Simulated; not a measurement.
## PdTe: single-point calculation

The run: single-point calculation of PdTe (P6₃/mmc, 4 atoms in the cell). Method and program: DFT PBE, spin-orbit coupling, plane waves, PAW.

The structure derives from an entry of the Crystallography Open Database. It belongs to a series of runs on one base structure; here: spin-orbit coupling: topological invariants.

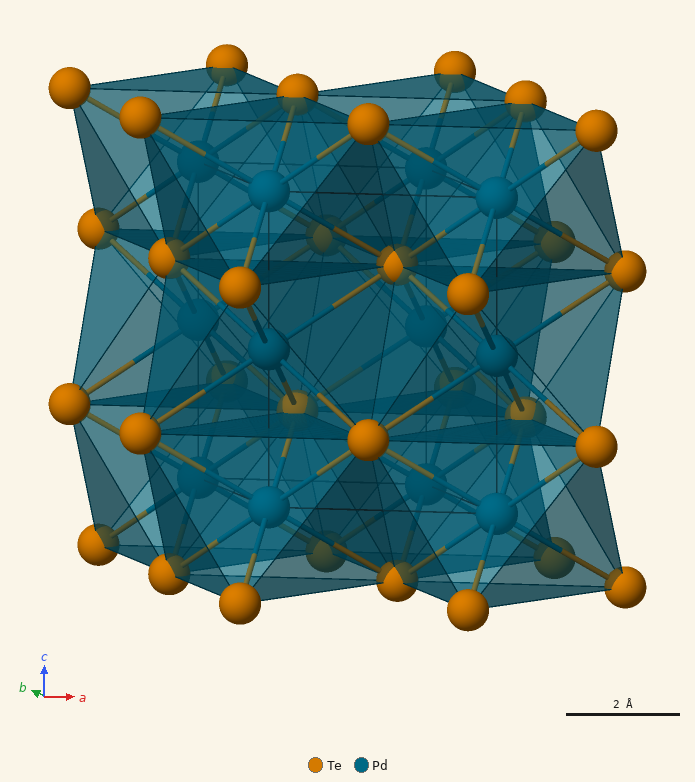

**Figure 1.** The input geometry (polyhedral view of the cell of the calculation, seen slightly off an axis; polyhedra are completed across the faces of the cell). An atom can appear more than once, as a periodic image.

Input file
```yaml
crystal:
  lattice:
    - [4.1520974272, 1.0e-10, 0.0]
    - [-2.0760487137, 3.5958218509, 0.0]
    - [0.0, 0.0, 5.6718988984]
  atoms:
    - { symbol: Te, position: [0.3333333333, 0.6666666667, 0.25] }
    - { symbol: Te, position: [0.6666666667, 0.3333333333, 0.75] }
    - { symbol: Pd, position: [0.0, 0.0, 0.0] }
    - { symbol: Pd, position: [0.0, 0.0, 0.5] }
basis:
  ecutwfc: 420
  ecutrho_ratio: 4
kpoints:
  mp_grid: { grid: [6, 6, 4] }
hamiltonian:
  xc: pbe
scf:
  occupations: { method: gaussian, width: 0.05 }
output:
  forces: true
  stress: true
  eigenvalues: true
  populations: true
  topological_invariants: true
magnetization:
  noncollinear: true
  spin_orbit: true
```

Hardware: 4 threads of Arm Neoverse V2, 24 GiB of memory available, shared host.

Run as:
```bash
dft run input.yaml --threads 4 --pin off --max-ram 9216MiB --backend cpu --events-out ev --progress --plain --runs-dir out
```

Log
```
band count auto-derived: 102 (N_el = 68.0; filled up to band 68; 82 without output.topological_invariants, output.pair_interaction, output.eigenstates.de_dk, output.active_space.bands or, under a hybrid functional, output.transmission)
Engine: dft, aarch64-unknown-linux-gnu
Pseudopotentials: kind: paw_fr
Pseudopotential: Te, paw_fr, valence charge 16, recommended cutoff 420 eV (normal), Te.paw#standard-fr
Pseudopotential: Pd, paw_fr, valence charge 18, recommended cutoff 420 eV (normal), Pd.paw#standard-fr
Functional definition: PBE
  parameter kappa = 0.804
  parameter beta = 0.06672455060314922
  exchange = pbe_x(kappa = kappa, mu = beta*pi^2/3)
  correlation = pbe_c(beta = beta)
non-collinear run that drives no moment, with spin-orbit: no starting moment large enough to seed its density (crystal.atoms[].spin), no starting occupations that ask for one, no magnetisation constraint and no magnetic field, so the semilocal B_xc is pinned to zero
Crystal: 4 atoms, lattice volume = 84.683 Å³
Basis set: ecut = 420 eV, 1645 PW (Γ), exchange–correlation on 60×60×80 points (8 copies of the dense FFT grid, shifted against one another)
Bands: 102, of which v1, the nominal top of the filled ones, is band 68 counted from 1 (67 counted from 0)
Symmetry: 24 space group operations + 24 with time reversal
Magnetic group: BNS 194.264 (UNI 1494), of the structure as read, at distance tolerance 4.4e-5 Å
k-points: 21 of 144
Projection manifold: j_resolved (fully-relativistic pseudo-atomic orbitals)
Non-local potential: Te, projectors of the file, l = 0: 2, l = 1: 4, l = 2: 4, l = 3: 4
Non-local potential: Pd, projectors of the file, l = 0: 2, l = 1: 4, l = 2: 4, l = 3: 2
PAW form: soft (Blöchl's): semilocal exchange-correlation on the pseudo side does not see the compensation charge
PAW one-centre angular grid: Te, 590 points (default); XC on 64 Gauss nodes
PAW one-centre angular grid: Pd, 590 points (default); XC on 64 Gauss nodes
Initial density: superposition of atomic densities (chi_scale 0.1, normalization cell, long waves kept (reshape's long-wave potential 0.00 eV rms))
Initial wavefunctions: pseudopotential atomic-orbital guess
Functional: x = pbe(κ = 0.804, μ = 0.2195149727645171), c = pbe(β = 0.06672455060314922)
SCF iter   1: F=—  HF=-27920.684440 eV  |F-HF|=—  |Δ(HF+E_count)|=         —  Δρ=1.37e-1  dr2=2.36e1  dr2_m=0.00e0 (ungated)  ethr=3.10e-3  |M|=0.00e0 ∫|m|=0.00e0 μB  |m|>n=0.0e0 m-floor=0.0e0 τ_xc=0.0e0  β_m=0.30  ⟨swp⟩=7.3  Hψ=5339  notcnv=0  defer=352
preconditioner: auto → Kerker (q_TF=auto, 2.630 Å⁻¹)  [metal: Δε(μ)=0.043 eV  Ē_g=12.239 eV  σ=0.050 eV  W_gap=0.46  n_scr=22 (ndim 8)  ℏωp=22.8 eV  f_vac=0.009  D(μ)=4.08/eV (n_scr^D=34)]
spin=Noncollinear: Kerker preconditioning applied to the charge; magnetization (m_x, m_y, m_z) channels mix plain (no charge-response kernel on spin).
SCF iter   2: F=—  HF=-27917.110336 eV  |F-HF|=—  |Δ(HF+E_count)|=    3.57e0  Δρ=5.35e-2  dr2=3.54e0  dr2_m=0.00e0 (ungated)  ethr=3.10e-3  |M|=0.00e0 ∫|m|=0.00e0 μB  |m|>n=0.0e0 m-floor=0.0e0 τ_xc=0.0e0  β_m=0.39  ⟨swp⟩=2.6  Hψ=2079  notcnv=0  defer=596
SCF iter   3: F=—  HF=-27916.498327 eV  |F-HF|=—  |Δ(HF+E_count)|=   6.12e-1  Δρ=1.95e-2  dr2=1.56e-1  dr2_m=0.00e0 (ungated)  ethr=3.10e-3  |M|=0.00e0 ∫|m|=0.00e0 μB  |m|>n=0.0e0 m-floor=0.0e0 τ_xc=0.0e0  β_m=0.69  ⟨swp⟩=2.0  Hψ=1391  notcnv=0  defer=596
SCF iter   4: F=—  HF=-27916.488488 eV  |F-HF|=—  |Δ(HF+E_count)|=   9.84e-3  Δρ=2.19e-3  dr2=3.39e-3  dr2_m=0.00e0 (ungated)  ethr=2.30e-4  |M|=0.00e0 ∫|m|=0.00e0 μB  |m|>n=0.0e0 m-floor=0.0e0 τ_xc=0.0e0  β_m=0.80  ⟨swp⟩=2.0  Hψ=1570  notcnv=0  defer=598
SCF iter   5: F=—  HF=-27916.488749 eV  |F-HF|=—  |Δ(HF+E_count)|=   2.61e-4  Δρ=9.77e-4  dr2=7.72e-4  dr2_m=0.00e0 (ungated)  ethr=4.99e-6  |M|=0.00e0 ∫|m|=0.00e0 μB  |m|>n=0.0e0 m-floor=0.0e0 τ_xc=0.0e0  β_m=0.90  ⟨swp⟩=2.7  Hψ=1435  notcnv=0  defer=598
SCF iter   6: F=—  HF=-27916.488790 eV  |F-HF|=—  |Δ(HF+E_count)|=   4.17e-5  Δρ=2.42e-4  dr2=6.28e-5  dr2_m=0.00e0 (ungated)  ethr=1.14e-6  |M|=0.00e0 ∫|m|=0.00e0 μB  |m|>n=0.0e0 m-floor=0.0e0 τ_xc=0.0e0  β_m=0.95  ⟨swp⟩=2.0  Hψ=1077  notcnv=0  defer=598
SCF iter   7: F=—  HF=-27916.488790 eV  |F-HF|=—  |Δ(HF+E_count)|=   3.20e-7  Δρ=5.44e-5  dr2=4.13e-6  dr2_m=0.00e0 (ungated)  ethr=9.24e-8  |M|=0.00e0 ∫|m|=0.00e0 μB  |m|>n=0.0e0 m-floor=0.0e0 τ_xc=0.0e0  β_m=0.94  ⟨swp⟩=2.0  Hψ=1333  notcnv=0  defer=598
SCF iter   8: F=—  HF=-27916.488790 eV  |F-HF|=—  |Δ(HF+E_count)|=   1.29e-7  Δρ=2.63e-5  dr2=8.17e-7  dr2_m=0.00e0 (ungated)  ethr=6.07e-9  |M|=0.00e0 ∫|m|=0.00e0 μB  |m|>n=0.0e0 m-floor=0.0e0 τ_xc=0.0e0  β_m=0.97  ⟨swp⟩=2.0  Hψ=1327  notcnv=0  defer=598
SCF iter   9: F=-27916.488790 eV  HF=-27916.488790 eV  |F-HF|=3.51e-9  |Δ(HF+E_count)|=   2.73e-7  Δρ=8.39e-6  dr2=8.21e-8  dr2_m=0.00e0 (ungated)  ethr=1.47e-10  |M|=0.00e0 ∫|m|=0.00e0 μB  |m|>n=0.0e0 m-floor=0.0e0 τ_xc=0.0e0  ⟨swp⟩=10.6  Hψ=6084  notcnv=0
Converged-ψ floor refinement (derivative, response, wavefunction or occupation consumer): ⟨swp⟩=7.4  Hψ=8872  notcnv=0
SCF 1 converged in 9 iterations: F = -27916.488790 eV  dr2 = 8.21e-8
  greatest PAW one-centre occupation: 0.999 electrons in one spin orbital (limit 2), on the Pd atom at site 3 (counted from 0), in its partial waves of l = 0
```

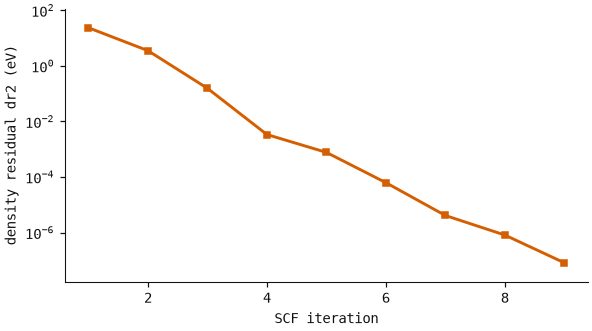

**Figure 2.** Convergence of the self-consistent field: density residual dr2 against the SCF iteration. The residual falls at every step.

```
NSCF: frozen V_eff on 24 k-points
SCF converged after 9 iterations
Magnetization: |M| = 0.0000 μB,  M = (+0.0000, +0.0000, +0.0000) μB
Absolute magnetization: 0.0000 μB (∫|m|)
  site 0: m = (+0.0000, +0.0000, +0.0000) μB, |m| = 0.0000 μB  (R = 1.15 Å)
  site 1: m = (+0.0000, +0.0000, +0.0000) μB, |m| = 0.0000 μB  (R = 1.15 Å)
  site 2: m = (+0.0000, +0.0000, +0.0000) μB, |m| = 0.0000 μB  (R = 1.15 Å)
  site 3: m = (+0.0000, +0.0000, +0.0000) μB, |m| = 0.0000 μB  (R = 1.15 Å)
Free energy (F): -27916.488790 eV
Harris-Foulkes:  -27916.488790 eV  (|F-HF|=3.51e-9)
Internal energy: -27916.482002 eV  (E = F + TS)
E sigma→0 (E₀):  -27916.485396 eV
Entropy (-TS):   -0.006789 eV (-1.697 meV/atom)
Fermi energy:    14.946799 eV
--- Per-component energies (eV) ---
  E_band       = -819.030432
  E_kinetic    = 1394.532803
  E_local      = -6527.535406  (includes V_loc(G=0)·N_el)
  E_nonlocal   = -186.002373
  E_hartree    = 3277.953032
  E_xc         = -588.127619
  E_vxc        = -634.460307  (∫ρ·V_xc dr)
  E_paw        = -16836.172127  (= ΣΔE_a)
  E_vpaw       = -1421.488735  (= ΣTr[D̂ρ^β])
  E_aug_tail   = 0.000067  (compensation charges beyond the density's cutoff)
  E_ewald      = -8451.130377
  E_smearing   = -0.006789  (= −TS)
  E_closure    = -0.000000  (closes the sum)
  Σ components = -27916.488790   (vs F -27916.488790, Δ=0.00e0)
--- Forces (eV/Å), atoms counted from 1 ---
  atom   1  Te    -0.00000000     0.00000000    -0.00000000
  atom   2  Te     0.00000000    -0.00000000     0.00000000
  atom   3  Pd     0.00000000     0.00000000     0.00000000
  atom   4  Pd     0.00000000     0.00000000     0.00000000
  max |Σ_I F_I| component: 2.89e-19 eV/Å
--- Stress (GPa, compression-positive) ---
        4.812982      -0.000000      -0.000000
       -0.000000       4.812982      -0.000000
       -0.000000      -0.000000       4.440164
  P = ⅓ Tr σ = 4.6887 GPa (46.887 kbar)
--- Band table (eV; the first three rows and the last of 21) ---
  k-point 0: bands = ["-69.6751", "-69.6751", "-69.6628", "-69.6628", "-38.5419", "-38.5419", "-38.5072", "-38.5072", "-34.1104", "-34.1104", "-34.0807", "-34.0807", "-34.0631", "-34.0631", "-33.9968", "-33.9968", "-23.4111", "-23.4111", "-23.4110", "-23.4110", "-23.4072", "-23.4072", "-23.4047", "-23.4047", "-21.9491", "-21.9491", "-21.9462", "-21.9462", "-21.9452", "-21.9452", "-21.9444", "-21.9444", "-21.9408", "-21.9408", "-21.9386", "-21.9386", "1.5127", "1.5127", "3.8977", "3.8977", "8.4180", "8.4180", "9.4539", "9.4539", "9.5851", "9.5851", "10.4512", "10.4512", "11.2227", "11.2227", "11.2840", "11.2840", "11.6394", "11.6394", "11.8994", "11.8994", "12.7107", "12.7107", "12.8781", "12.8781", "13.3975", "13.3975", "14.2266", "14.2266", "14.6902", "14.6902", "15.5728", "15.5728", "16.6331", "16.6331", "16.8813", "16.8813", "17.3551", "17.3551", "18.3606", "18.3606", "20.1123", "20.1123", "20.3094", "20.3094", "22.8479", "22.8479", "23.2923", "23.2923", "23.5634", "23.5634", "24.0361", "24.0361", "24.7261", "24.7261", "24.8076", "24.8076", "25.3651", "25.3651", "25.4400", "25.4400", "25.4659", "25.4659", "26.0864", "26.0864", "27.0061", "27.0061"]
  k-point 1: bands = ["-69.6733", "-69.6733", "-69.6646", "-69.6646", "-38.5367", "-38.5367", "-38.5122", "-38.5122", "-34.0941", "-34.0941", "-34.0781", "-34.0781", "-34.0657", "-34.0657", "-34.0138", "-34.0138", "-23.4105", "-23.4105", "-23.4101", "-23.4101", "-23.4078", "-23.4078", "-23.4056", "-23.4056", "-21.9475", "-21.9475", "-21.9463", "-21.9463", "-21.9458", "-21.9458", "-21.9434", "-21.9434", "-21.9411", "-21.9411", "-21.9401", "-21.9401", "1.7527", "1.7527", "3.3527", "3.3527", "9.2167", "9.2167", "9.6960", "9.6960", "9.7942", "9.7942", "10.6896", "10.6896", "11.1046", "11.1046", "11.2220", "11.2220", "11.4411", "11.4411", "11.4990", "11.4990", "12.3532", "12.3532", "12.4319", "12.4319", "13.9594", "13.9594", "13.9672", "13.9672", "14.7053", "14.7053", "14.9824", "14.9824", "16.3891", "16.3891", "16.6886", "16.6886", "18.1149", "18.1149", "19.3517", "19.3517", "20.2636", "20.2636", "20.4261", "20.4261", "21.8988", "21.8988", "22.1557", "22.1557", "22.6510", "22.6510", "22.9944", "22.9944", "24.6820", "24.6820", "25.4389", "25.4389", "25.4780", "25.4780", "26.7699", "26.7699", "27.0238", "27.0238", "27.4122", "27.4122", "30.1305", "30.1305"]
  k-point 2: bands = ["-69.6690", "-69.6690", "-69.6690", "-69.6690", "-38.5243", "-38.5243", "-38.5243", "-38.5243", "-34.0719", "-34.0719", "-34.0719", "-34.0719", "-34.0543", "-34.0543", "-34.0543", "-34.0543", "-23.4092", "-23.4092", "-23.4092", "-23.4092", "-23.4079", "-23.4079", "-23.4079", "-23.4079", "-21.9462", "-21.9462", "-21.9462", "-21.9462", "-21.9438", "-21.9438", "-21.9438", "-21.9438", "-21.9421", "-21.9421", "-21.9421", "-21.9421", "2.4291", "2.4291", "2.4291", "2.4291", "10.2651", "10.2651", "10.2651", "10.2651", "10.3761", "10.3761", "10.3761", "10.3761", "10.6571", "10.6571", "10.6571", "10.6571", "11.8596", "11.8596", "11.8596", "11.8596", "11.8738", "11.8738", "11.8738", "11.8738", "13.1428", "13.1428", "13.1428", "13.1428", "15.6314", "15.6314", "15.6314", "15.6314", "16.0375", "16.0375", "16.0375", "16.0375", "19.4946", "19.4946", "19.4946", "19.4946", "20.8157", "20.8157", "20.8157", "20.8157", "20.9683", "20.9683", "20.9683", "20.9683", "21.7909", "21.7909", "21.7909", "21.7909", "26.5223", "26.5223", "26.5223", "26.5223", "27.3053", "27.3053", "27.3053", "27.3053", "27.3326", "27.3326", "27.3326", "27.3326", "29.4720", "29.4720"]
  k-point 20: bands = ["-69.6689", "-69.6689", "-69.6689", "-69.6689", "-38.5250", "-38.5250", "-38.5248", "-38.5248", "-34.0737", "-34.0737", "-34.0732", "-34.0732", "-34.0547", "-34.0547", "-34.0546", "-34.0546", "-23.4094", "-23.4094", "-23.4087", "-23.4087", "-23.4073", "-23.4073", "-23.4065", "-23.4065", "-21.9464", "-21.9464", "-21.9445", "-21.9445", "-21.9440", "-21.9440", "-21.9432", "-21.9432", "-21.9419", "-21.9419", "-21.9397", "-21.9397", "3.2643", "3.2643", "3.2817", "3.2817", "9.1240", "9.1240", "9.2647", "9.2647", "9.7321", "9.7321", "10.0351", "10.0351", "10.5413", "10.5413", "10.6572", "10.6572", "11.7861", "11.7861", "11.8676", "11.8676", "11.9330", "11.9330", "12.1367", "12.1367", "12.6663", "12.6663", "12.7466", "12.7466", "12.9436", "12.9436", "13.0993", "13.0993", "16.9475", "16.9475", "17.1418", "17.1418", "20.2462", "20.2462", "20.3875", "20.3875", "20.4439", "20.4439", "20.7879", "20.7879", "23.1198", "23.1198", "23.1277", "23.1277", "23.2054", "23.2054", "23.3437", "23.3437", "24.9662", "24.9662", "25.0121", "25.0121", "29.6764", "29.6764", "29.7192", "29.7192", "30.3749", "30.3749", "30.5821", "30.5821", "31.4980", "31.4980"]
--- Löwdin populations: 4 sites ---
  site symbol       q [e]
     0     Te     16.4057
     1     Te     16.4057
     2     Pd     17.3417
     3     Pd     17.3417
  spilling = 0.007430 (of n_electrons = 68.000000)
--- Topological invariants of the lowest 68 bands, as many as the electrons (of this functional, at the state reached) ---
  no Z2 indices: the filled and the empty bands are not found separated everywhere
  by the parities at the time-reversal-invariant momenta: Z2 = 0;(000), z4 = 0, if the filled and the empty bands are apart between them
  bands 68 and 69 are not found separated in these cells of the mesh, within one of each symmetry-equivalent set of those that the search began with, neighbours on one line: 2
    smallest gap kept 0.0013 eV, known to 1.4e-3 eV, at k = (0.0003, 0.9993, 0.4465) in reciprocal vectors, cells: 2
  where that gap is no wider than the gaps at the run's k-points are known to, converge the SCF further (scf.convergence.dr2_threshold)
  smallest direct gap kept (no minimum is searched for): 0.0013 eV, known to 1.4e-3 eV, at k = (0.0003, 0.9993, 0.4465) in reciprocal vectors
  plane       ν
  k1 = 0      –   in a cell that reaches it, or an image of one, bands 68 and 69 are not found separated: smallest gap kept 0.0013 eV, known to 1.5e-3 eV, at k = (0.0003, 0.0003, 0.4465) in reciprocal vectors
  k1 = 1/2    0
  k2 = 0      –   in a cell that reaches it, or an image of one, bands 68 and 69 are not found separated: smallest gap kept 0.0013 eV, known to 1.5e-3 eV, at k = (0.0003, 0.0003, 0.4465) in reciprocal vectors
  k2 = 1/2    0
  k3 = 0      0
  k3 = 1/2    0
```

File populations.tsv
```
# site	symbol	l	j	q
# orbitals = lowdin
# n_electrons = 68.000000
# spilling = 0.007430
0	Te	0_5S	0.5	1.958145
0	Te	1_5P	0.5	1.581678
0	Te	1_5P	1.5	2.866118
0	Te	2_4D	1.5	3.999899
0	Te	2_4D	2.5	5.999852
1	Te	0_5S	0.5	1.958145
1	Te	1_5P	0.5	1.581678
1	Te	1_5P	1.5	2.866118
1	Te	2_4D	1.5	3.999899
1	Te	2_4D	2.5	5.999852
2	Pd	0_4S	0.5	1.998194
2	Pd	1_4P	0.5	1.999328
2	Pd	1_4P	1.5	3.998240
2	Pd	2_4D	1.5	3.767531
2	Pd	2_4D	2.5	5.578405
3	Pd	0_4S	0.5	1.998194
3	Pd	1_4P	0.5	1.999328
3	Pd	1_4P	1.5	3.998240
3	Pd	2_4D	1.5	3.767531
3	Pd	2_4D	2.5	5.578405
```

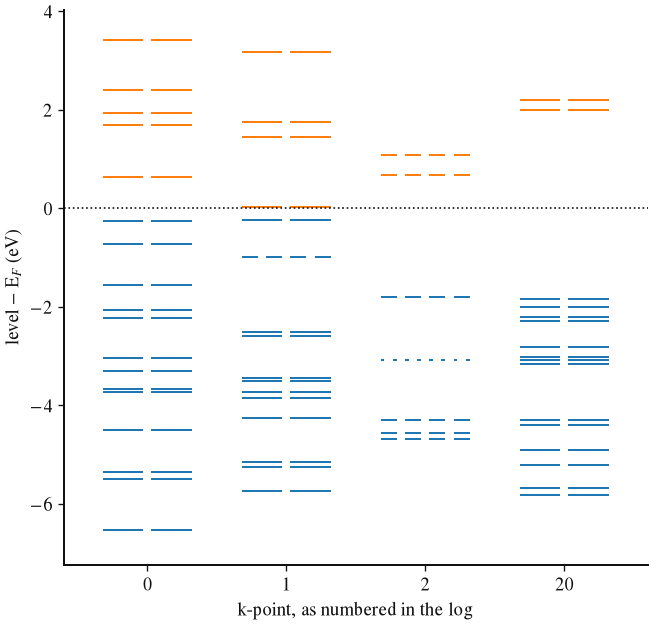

**Figure 3.** Kohn–Sham levels near the Fermi level (dotted) at the few k-points that the log prints; levels within 0.02 eV of each other stand side by side. The system is metallic on the full mesh.

Key numbers

- outcome: converged
- space group (tolerance 0.01 Å): P6₃/mmc (194)
- electrons treated: 68
- free energy: −27916.4888 eV
- Fermi energy: 14.947 eV
- gap on the k-point mesh: none (metallic)
- net moment of the cell: 0.00 μB
- integrated absolute moment: 0.00 μB
- pressure: 4.69 GPa
- largest force (length of the vector): under 0.001 eV/Å
- wall time: 9.8 min (CPU time 37 min)
- peak memory: 4.9 GiB
